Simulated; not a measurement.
# CsCaBr3 (Pm-3m): the host for defect calculations

Before any defect goes in: CsCaBr3 (Pm-3m) at rest, and how it screens a charge.

Main program and level: unnamed code; plane-wave PAW DFPT, PBEsol; dielectric tensors, Born charges and zone-centre modes of the host, in the first sound run; inputs show where later runs differ.

## (1) The structure

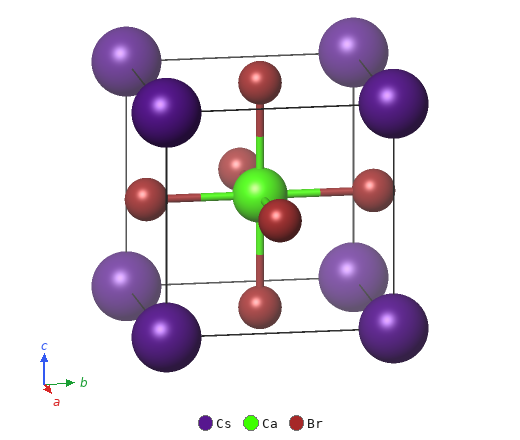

The starting structure, seen slightly off an axis (caesium purple, calcium green, bromine red). Some periodic images of atoms are drawn too.

## (2) Dielectric tensors of the host

The response to a uniform electric field gives the electronic dielectric tensor.

eps/input.yaml

```yaml
crystal:
  lattice:
    - [5.6377474061, 0.0, 0.0]
    - [0.0, 5.6377474061, 0.0]
    - [0.0, 0.0, 5.6377474061]
  atoms:
    - { symbol: Cs, position: [0.0, 0.0, 0.0] }
    - { symbol: Ca, position: [0.5, 0.5, 0.5] }
    - { symbol: Br, position: [0.5, 0.0, 0.5] }
    - { symbol: Br, position: [0.0, 0.5, 0.5] }
    - { symbol: Br, position: [0.5, 0.5, 0.0] }
basis:
  ecutwfc: 420
hamiltonian:
  xc: pbesol
kpoints:
  mp_grid: { grid: [4, 4, 4] }
scf:
  occupations: { method: fixed }
  max_iter: 100
phonons:
  method: dfpt
  dielectric: true
  rigid_motions: translations
```

Command:

```bash
dft run input.yaml --threads 4 --pin off --max-ram 9420MiB --backend cpu --events-out ev --progress --plain --runs-dir out
```

Numbers of over 12 decimals in the logs are rounded to 6 here.

Log:

```text
[... repeated set-up lines and file paths are left out, and long positions are rounded to six places ...]
Engine: dft, aarch64-unknown-linux-gnu
Pseudopotentials: kind: paw
Pseudopotential: Cs, paw, valence charge 9, recommended cutoff 420 eV (normal), Cs.paw
Pseudopotential: Ca, paw, valence charge 10, recommended cutoff 420 eV (normal), Ca.paw
Pseudopotential: Br, paw, valence charge 7, recommended cutoff 420 eV (normal), Br.paw
Functional definition: PBEsol
  exchange = pbesol_x
  correlation = pbesol_c
Crystal: 5 atoms, lattice volume = 179.191 Å³
Basis set: ecut = 420 eV, 3431 PW (Γ), exchange–correlation on 80×80×80 points (8 copies of the dense FFT grid, shifted against one another)
Bands: 25, of which v1, the nominal top of the filled ones, is band 20 counted from 1 (19 counted from 0)
Symmetry: 48 space group operations
k-points: 30 of 64 (irreducible under 2 space group operations, time reversal used)
Non-local potential: Cs, projectors of the file, l = 0: 3, l = 1: 2, l = 2: 2, l = 3: 2
Non-local potential: Ca, projectors of the file, l = 0: 3, l = 1: 2, l = 2: 2
Non-local potential: Br, projectors of the file, l = 0: 2, l = 1: 2, l = 2: 2
PAW form: soft (Blöchl's): semilocal exchange-correlation on the pseudo side does not see the compensation charge
PAW frozen core: Cs, regenerated for the run's functional, and the local potential with it (the file was generated under x = pbe(κ = 0.804, μ = 0.219515), c = pbe(β = 0.066725))
PAW frozen core: Ca, regenerated for the run's functional, and the local potential with it (the file was generated under x = pbe(κ = 0.804, μ = 0.219515), c = pbe(β = 0.066725))
PAW frozen core: Br, regenerated for the run's functional, and the local potential with it (the file was generated under x = pbe(κ = 0.804, μ = 0.219515), c = pbe(β = 0.066725))
PAW one-centre angular grid: Cs, 194 points (default); XC on 64 Gauss nodes
PAW one-centre angular grid: Ca, 110 points (default); XC on 64 Gauss nodes
PAW one-centre angular grid: Br, 110 points (default); XC on 64 Gauss nodes
Initial density: superposition of atomic densities (neutral atoms: chi_scale 0, normalization atom), corrected by the library's trained network
Initial wavefunctions: pseudopotential atomic-orbital guess
Functional: x = pbesol(κ = 0.804, μ = 0.123457), c = pbesol(β = 0.046)
SCF iter   1: F=—  HF=-15598.872038 eV  |F-HF|=—  |Δ(HF+E_count)|=         —  Δρ=1.87e-3  dr2=8.08e-3  ethr=1.77e-3  ⟨swp⟩=6.6  Hψ=3394  notcnv=0  defer=72
preconditioner: auto → Resta (q_TF=auto, 2.125 Å⁻¹)  ε∞=3.1  [insulator: Δε(μ)=4.384 eV  Ē_g=10.454 eV  n_scr=26 (ndim 8)  ℏωp=15.2 eV  f_vac=0.027  ε∞_Penn≈3.1]
SCF iter   2: F=—  HF=-15598.871452 eV  |F-HF|=—  |Δ(HF+E_count)|=   5.87e-4  Δρ=9.91e-4  dr2=2.16e-3  ethr=2.02e-5  ⟨swp⟩=4.3  Hψ=1782  notcnv=0  defer=86
SCF iter   3: F=—  HF=-15598.871526 eV  |F-HF|=—  |Δ(HF+E_count)|=   7.45e-5  Δρ=1.93e-4  dr2=4.88e-5  ethr=5.40e-6  ⟨swp⟩=2.2  Hψ=1320  notcnv=0  defer=85
SCF iter   4: F=—  HF=-15598.871560 eV  |F-HF|=—  |Δ(HF+E_count)|=   3.39e-5  Δρ=4.89e-5  dr2=7.39e-6  ethr=1.22e-7  ⟨swp⟩=2.1  Hψ=1155  notcnv=0  defer=72
SCF iter   5: F=—  HF=-15598.871570 eV  |F-HF|=—  |Δ(HF+E_count)|=   9.58e-6  Δρ=1.15e-5  dr2=3.95e-7  ethr=1.85e-8  ⟨swp⟩=2.0  Hψ=1161  notcnv=0  defer=65
SCF iter   6: F=—  HF=-15598.871570 eV  |F-HF|=—  |Δ(HF+E_count)|=   5.48e-7  Δρ=3.55e-6  dr2=3.47e-8  ethr=9.89e-10  ⟨swp⟩=2.1  Hψ=1251  notcnv=0  defer=63
SCF iter   7: F=—  HF=-15598.871570 eV  |F-HF|=—  |Δ(HF+E_count)|=   2.39e-8  Δρ=6.95e-7  dr2=1.71e-9  ethr=8.68e-11  ⟨swp⟩=2.0  Hψ=1298  notcnv=0  defer=63
SCF iter   8: F=-15598.871570 eV  HF=-15598.871570 eV  |F-HF|=3.46e-11  |Δ(HF+E_count)|=   2.05e-9  Δρ=1.12e-7  dr2=2.43e-11  ethr=1.00e-12  ⟨swp⟩=18.1  Hψ=6963  notcnv=0
SCF 1 converged in 8 iterations: F = -15598.871570 eV  dr2 = 2.43e-11
  greatest PAW one-centre occupation: 0.995 electrons in one spin orbital (limit 2), on the Ca atom at site 1 (counted from 0), in its partial waves of l = 0
DFPT response loops at Γ: preconditioner auto → none (the input reference at scf.mixing.eps_inf says where Resta's filter doesn't serve); β = 0.50; Broyden in place of MSR1
── the response to a field inside a basis, on 4×4×4 k-points: an SCF that follows is theirs, and a resumed run solves both again ──
Bands: 21, of which v1, the nominal top of the filled ones, is band 20 counted from 1 (19 counted from 0)
k-points: 4 of 64
Initial density: handed on by an earlier stage of this run
Initial wavefunctions: pseudopotential atomic-orbital guess (no wavefunctions were taken with the density)
Eigensolver: Dense (4 Hₖ)
SCF iter   1: F=—  HF=-15598.862265 eV  |F-HF|=—  |Δ(HF+E_count)|=         —  Δρ=6.63e-5  dr2=1.92e-6  ethr=1.00e-1
SCF iter   2: F=—  HF=-15598.862271 eV  |F-HF|=—  |Δ(HF+E_count)|=   5.90e-6  Δρ=3.55e-5  dr2=5.98e-7  ethr=4.79e-9
SCF iter   3: F=-15598.862273 eV  HF=-15598.862273 eV  |F-HF|=4.81e-9  |Δ(HF+E_count)|=   2.45e-6  Δρ=1.66e-6  dr2=2.53e-9  ethr=1.49e-9
SCF 1 converged in 3 iterations: F = -15598.862273 eV  dr2 = 2.53e-9
DFPT response loops at Γ: mixed as the last ones told, above
SCF converged after 8 iterations
Free energy (F): -15598.871570 eV
Harris-Foulkes:  -15598.871570 eV  (|F-HF|=3.46e-11)
Internal energy: -15598.871570 eV  (E = F + TS)
E sigma→0 (E₀):  -15598.871570 eV
Fermi energy:    2.447768 eV
--- Per-component energies (eV) ---
  E_band       = -273.674269
  E_kinetic    = 822.913810
  E_local      = -1891.187646  (includes V_loc(G=0)·N_el)
  E_nonlocal   = 307.518117
  E_hartree    = 609.730925
  E_xc         = -1095.549485
  E_vxc        = -611.032542  (∫ρ·V_xc dr)
  E_paw        = -12428.633221  (= ΣΔE_a)
  E_vpaw       = -121.347862  (= ΣTr[D̂ρ^β])
  E_aug_tail   = -0.000009  (compensation charges beyond the density's cutoff)
  E_ewald      = -1924.203826
  E_core_change = 0.539765  (= ΣΔE_core)
  E_smearing   = -0.000000  (= −TS)
  E_closure    = -0.000000  (closes the sum)
  Σ components = -15598.871570   (vs F -15598.871570, Δ=0.00e0)
--- Band table (eV; the first three rows and the last of 30) ---
  k-point 0: bands = ["-36.2087", "-17.3496", "-17.3496", "-17.3496", [... 17 left out ...] "7.0743", "7.0743", "7.0743", "7.9981"]
  k-point 1: bands = ["-36.2086", "-17.3621", "-17.3495", "-17.3495", [... 17 left out ...] "7.5731", "7.6313", "7.6313", "8.4126"]
  [... further k-points left out ...]
--- Phonons (Γ-DFPT): 4 representative perturbations + reference, on 30 of 64 k-points (Σ response iterations 12) ---
  k mesh reduced under 2 symmetry operations, with k and −k counted as one. Each operation leaves every solved perturbation unchanged. A smaller set is not considered because the run solves the response to a homogeneous field
  ASR residual: 1.459e-4 → 0.000e0 eV/Å²; symmetrization residual: 4.884e-6 eV/Å²
  ASR residual per site (eV/Å²): 3.61e-5 1.46e-4 3.79e-5 3.79e-5 3.79e-5
  Γ frequencies (cm⁻¹): 0.00 0.00 0.00 28.67 28.67 28.67 36.25 36.25 36.25 68.71 68.71 68.71 207.57 207.57 207.57
  ε∞ (high-frequency dielectric tensor):
        3.149597    -0.000000    -0.000000
       -0.000000     3.149597     0.000000
       -0.000000     0.000000     3.149597
  ε⁰ (static dielectric tensor: ions relaxed, cell fixed):
       14.789544     0.000000     0.000000
        0.000000    14.789544     0.000000
        0.000000     0.000000    14.789544
  ε⁰ − ε∞ (ionic part):
       11.639947     0.000000     0.000000
        0.000000    11.639947     0.000000
        0.000000     0.000000    11.639947
  softest optical mode at Γ: 28.67 cm⁻¹; the repairs (sum rule, projections) moved no ω² at Γ by more than (1.22 cm⁻¹)²
  Born effective charges Z* (e; rows j = field, columns β = displacement):
    site 0:
         1.35502    0.00000   -0.00000
        -0.00000    1.35502    0.00000
         0.00000    0.00000    1.35502
    site 1:
         2.47313    0.00000   -0.00000
        -0.00000    2.47313    0.00000
         0.00000    0.00000    2.47313
    site 2:
        -0.89374   -0.00000    0.00000
         0.00000   -2.04067    0.00000
        -0.00000   -0.00000   -0.89374
    site 3:
        -2.04067   -0.00000   -0.00000
        -0.00000   -0.89374    0.00000
        -0.00000    0.00000   -0.89374
    site 4:
        -0.89374    0.00000   -0.00000
        -0.00000   -0.89374    0.00000
         0.00000    0.00000   -2.04067
  Z* charge neutrality: 1.014e-2 e pre-enforcement
  solved inside a basis spanned on kpoints, on 4×4×4 k-points, its susceptibility summed on 8×8×8: ε∞ is read to err by 8.8e-3, Z* by 1.5e-2 e (field_mesh: kpoints solves on kpoints); Z* is corrected for what the basis lacks
  optical modes at Γ without the LO–TO term, one row a degenerate level:
      ω (cm⁻¹)  modes    IR ((D/Å)²/amu)
         28.67      3             1.9426
         36.25      3             0.0000
         68.71      3             1.2355
        207.57      3            13.3315
  optical modes at Γ + LO–TO along q̂ = [1.0000, 0.0000, 0.0000]:
      ω (cm⁻¹)  modes    IR ((D/Å)²/amu)
         28.67      2             1.2951
         36.25      3             0.0000
         45.28      1             0.1430
         68.71      2             0.8237
         79.16      1             0.3547
        207.57      2             8.8876
        247.20      1             5.0055
  optical modes at Γ + LO–TO along q̂ = [0.0000, 1.0000, 0.0000]:
      ω (cm⁻¹)  modes    IR ((D/Å)²/amu)
         28.67      2             1.2951
         36.25      3             0.0000
         45.28      1             0.1430
         68.71      2             0.8237
         79.16      1             0.3547
        207.57      2             8.8876
        247.20      1             5.0055
  optical modes at Γ + LO–TO along q̂ = [0.0000, 0.0000, 1.0000]:
      ω (cm⁻¹)  modes    IR ((D/Å)²/amu)
         28.67      2             1.2951
         36.25      3             0.0000
         45.28      1             0.1430
         68.71      2             0.8237
         79.16      1             0.3547
        207.57      2             8.8876
        247.20      1             5.0055
```

Wall time 33 s (4 threads of Arm Neoverse V1, shared host); peak memory 1 GiB.

The column dr2 measures how far the density is from self-consistency, as an energy; F and HF (Harris–Foulkes) agree once it is small.

Electronic dielectric tensor:

```
3.15 0.00 0.00
0.00 3.15 0.00
0.00 0.00 3.15
```

Static dielectric tensor:

```
14.79  0.00  0.00
 0.00 14.79  0.00
 0.00  0.00 14.79
```

The electronic dielectric tensor is isotropic, 3.15. The static dielectric tensor is isotropic, 14.79.

## (3) Defect free supercell relaxed in its symmetry

This step: plane-wave PAW DFT, PBEsol; relaxation of the defect-free supercell in its symmetry.

System of this step: CsCaBr3 (Pm-3m). It takes space group Pm-3m (No. 221, cubic). The conventional cell has a = 5.638 Å, b = 5.638 Å, c = 5.638 Å, α = 90.00°, β = 90.00°, γ = 90.00°. Cs has 12 Br at 3.99 Å nearest. Nearest to Ca lie 6 Br at 2.82 Å. Br has 2 Ca at 2.82 Å and 4 Cs at 3.99 Å nearest. Farther neighbours and most contacts between anions are not listed.

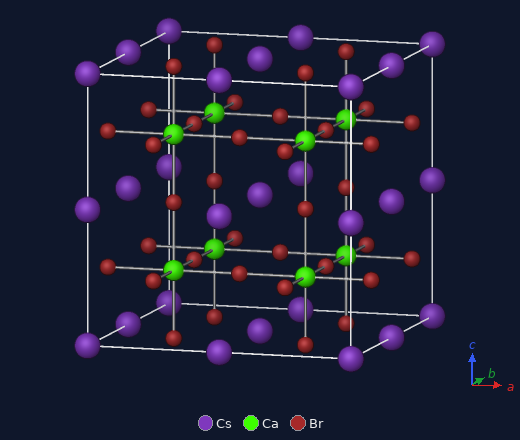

The cell of this step (caesium purple, calcium green, bromine red). Some periodic images of atoms are drawn too.

pristine.symmetric/input.yaml

```yaml
crystal:
  lattice:
    - [11.2754948122, 0.0, 0.0]
    - [0.0, 11.2754948122, 0.0]
    - [0.0, 0.0, 11.2754948122]
  atoms:
    - { symbol: Cs, position: [0.0, 0.0, 0.0] }
    - { symbol: Ca, position: [0.25, 0.25, 0.25] }
    - { symbol: Br, position: [0.25, 0.0, 0.25] }
    - { symbol: Br, position: [0.0, 0.25, 0.25] }
    - { symbol: Br, position: [0.25, 0.25, 0.0] }
    - { symbol: Cs, position: [0.0, 0.0, 0.5] }
    - { symbol: Ca, position: [0.25, 0.25, 0.75] }
    - { symbol: Br, position: [0.25, 0.0, 0.75] }
    - { symbol: Br, position: [0.0, 0.25, 0.75] }
    - { symbol: Br, position: [0.25, 0.25, 0.5] }
    - { symbol: Cs, position: [0.0, 0.5, 0.0] }
    - { symbol: Ca, position: [0.25, 0.75, 0.25] }
    - { symbol: Br, position: [0.25, 0.5, 0.25] }
    - { symbol: Br, position: [0.0, 0.75, 0.25] }
    - { symbol: Br, position: [0.25, 0.75, 0.0] }
    - { symbol: Cs, position: [0.0, 0.5, 0.5] }
    - { symbol: Ca, position: [0.25, 0.75, 0.75] }
    - { symbol: Br, position: [0.25, 0.5, 0.75] }
    - { symbol: Br, position: [0.0, 0.75, 0.75] }
    - { symbol: Br, position: [0.25, 0.75, 0.5] }
    - { symbol: Cs, position: [0.5, 0.0, 0.0] }
    - { symbol: Ca, position: [0.75, 0.25, 0.25] }
    - { symbol: Br, position: [0.75, 0.0, 0.25] }
    - { symbol: Br, position: [0.5, 0.25, 0.25] }
    - { symbol: Br, position: [0.75, 0.25, 0.0] }
    - { symbol: Cs, position: [0.5, 0.0, 0.5] }
    - { symbol: Ca, position: [0.75, 0.25, 0.75] }
    - { symbol: Br, position: [0.75, 0.0, 0.75] }
    - { symbol: Br, position: [0.5, 0.25, 0.75] }
    - { symbol: Br, position: [0.75, 0.25, 0.5] }
    - { symbol: Cs, position: [0.5, 0.5, 0.0] }
    - { symbol: Ca, position: [0.75, 0.75, 0.25] }
    - { symbol: Br, position: [0.75, 0.5, 0.25] }
    - { symbol: Br, position: [0.5, 0.75, 0.25] }
    - { symbol: Br, position: [0.75, 0.75, 0.0] }
    - { symbol: Cs, position: [0.5, 0.5, 0.5] }
    - { symbol: Ca, position: [0.75, 0.75, 0.75] }
    - { symbol: Br, position: [0.75, 0.5, 0.75] }
    - { symbol: Br, position: [0.5, 0.75, 0.75] }
    - { symbol: Br, position: [0.75, 0.75, 0.5] }
basis:
  ecutwfc: 420
  xc_grid: 2
hamiltonian:
  xc: pbesol
kpoints:
  mp_grid: { grid: [1, 1, 1] }
scf:
  occupations: { method: fermi_dirac, width: 0.01 }
  max_iter: 100
  lower_state_search: "off"
output:
  forces: true
relax:
  f_tol: 0.015
  max_steps: 60
  escape_saddle: false
checkpoint:
  write: "../pristine.symmetric.run"
  compress: false
  write_wavefunctions: false
  write_every: 100000
```

Log:

```text
[...]
Crystal: 40 atoms, lattice volume = 1433.530 Å³
Basis set: ecut = 420 eV, 28113 PW (Γ), exchange–correlation on 160×160×160 points (8 copies of the dense FFT grid, shifted against one another)
Bands: 200, of which v1, the nominal top of the filled ones, is band 160 counted from 1 (159 counted from 0)
Symmetry: 384 space group operations
[...]
k-points: 1
[...]
SCF iter   1: F=—  HF=-124790.242466 eV  |F-HF|=—  |Δ(HF+E_count)|=         —  Δρ=1.66e-3  dr2=4.57e-2  ethr=1.77e-3  ⟨swp⟩=13.0  Hψ=1269  notcnv=0  defer=10
[...]
SCF iter   7: F=-124790.237643 eV  HF=-124790.237643 eV  |F-HF|=1.10e-8  |Δ(HF+E_count)|=   4.03e-7  Δρ=5.86e-7  dr2=7.77e-9  ethr=3.13e-11  ⟨swp⟩=4.0  Hψ=644  notcnv=0
SCF 1 converged in 7 iterations: F = -124790.237643 eV  dr2 = 7.77e-9
[...]
relax step   1: F+E_penalty+E_count = -124790.23764348 eV  Δ(F+E_penalty+E_count) = +0.000e0 eV  max|allowed force component| = 5.296e-24 eV/Å  Δτ_max = 0.0000 Å  (7 SCF iters, accepted)
SCF converged after 7 iterations
Free energy (F): -124790.237643 eV
[...]
Internal energy: -124790.237643 eV  (E = F + TS)
E sigma→0 (E₀):  -124790.237643 eV
Fermi energy:    4.667004 eV
[...]
--- Relaxed structure (1 steps of the walk, 1 accepted, 0 SCFs on fresh bases) ---
  F+E_penalty+E_count = -124790.23764348 eV   max|allowed force component| = 5.296e-24 eV/Å
  atoms:
    - { symbol: Cs, position: [0.0, 0.0, 0.0] }
    - { symbol: Ca, position: [0.25, 0.25, 0.25] }
    - { symbol: Br, position: [0.25, 0.0, 0.25] }
    - { symbol: Br, position: [0.0, 0.25, 0.25] }
    - { symbol: Br, position: [0.25, 0.25, 0.0] }
    - { symbol: Cs, position: [0.0, 0.0, 0.5] }
    - { symbol: Ca, position: [0.25, 0.25, 0.75] }
    - { symbol: Br, position: [0.25, 0.0, 0.75] }
    - { symbol: Br, position: [0.0, 0.25, 0.75] }
    - { symbol: Br, position: [0.25, 0.25, 0.5] }
    - { symbol: Cs, position: [0.0, 0.5, 0.0] }
    - { symbol: Ca, position: [0.25, 0.75, 0.25] }
    - { symbol: Br, position: [0.25, 0.5, 0.25] }
    - { symbol: Br, position: [0.0, 0.75, 0.25] }
    - { symbol: Br, position: [0.25, 0.75, 0.0] }
    - { symbol: Cs, position: [0.0, 0.5, 0.5] }
    - { symbol: Ca, position: [0.25, 0.75, 0.75] }
    - { symbol: Br, position: [0.25, 0.5, 0.75] }
    - { symbol: Br, position: [0.0, 0.75, 0.75] }
    - { symbol: Br, position: [0.25, 0.75, 0.5] }
    - { symbol: Cs, position: [0.5, 0.0, 0.0] }
    - { symbol: Ca, position: [0.75, 0.25, 0.25] }
    - { symbol: Br, position: [0.75, 0.0, 0.25] }
    - { symbol: Br, position: [0.5, 0.25, 0.25] }
    - { symbol: Br, position: [0.75, 0.25, 0.0] }
    - { symbol: Cs, position: [0.5, 0.0, 0.5] }
    - { symbol: Ca, position: [0.75, 0.25, 0.75] }
    - { symbol: Br, position: [0.75, 0.0, 0.75] }
    - { symbol: Br, position: [0.5, 0.25, 0.75] }
    - { symbol: Br, position: [0.75, 0.25, 0.5] }
    - { symbol: Cs, position: [0.5, 0.5, 0.0] }
    - { symbol: Ca, position: [0.75, 0.75, 0.25] }
    - { symbol: Br, position: [0.75, 0.5, 0.25] }
    - { symbol: Br, position: [0.5, 0.75, 0.25] }
    - { symbol: Br, position: [0.75, 0.75, 0.0] }
    - { symbol: Cs, position: [0.5, 0.5, 0.5] }
    - { symbol: Ca, position: [0.75, 0.75, 0.75] }
    - { symbol: Br, position: [0.75, 0.5, 0.75] }
    - { symbol: Br, position: [0.5, 0.75, 0.75] }
    - { symbol: Br, position: [0.75, 0.75, 0.5] }
```

The job ended after 6.2 s (4 threads; peak memory 1.2 GiB; 23 s of CPU time).

The forces vanish from the start, and no atom moves.

[end of part 1 of 3]

[Logs are printed without paths, hosts, clocks, repeated set-up lines and the standing remarks that a program may print on its own settings, such as how far it seeks lower states.]

[Hosts, paths, dates, database ids (printed as entryN), source tags and the programs' standing remarks are cut or masked in the printed files.]

[Runs of the host that timed out are not shown.]

[For some hosts the program warned that the k-mesh of the response run may be too coarse for force constants and the static dielectric constant; such warnings are not always shown.]
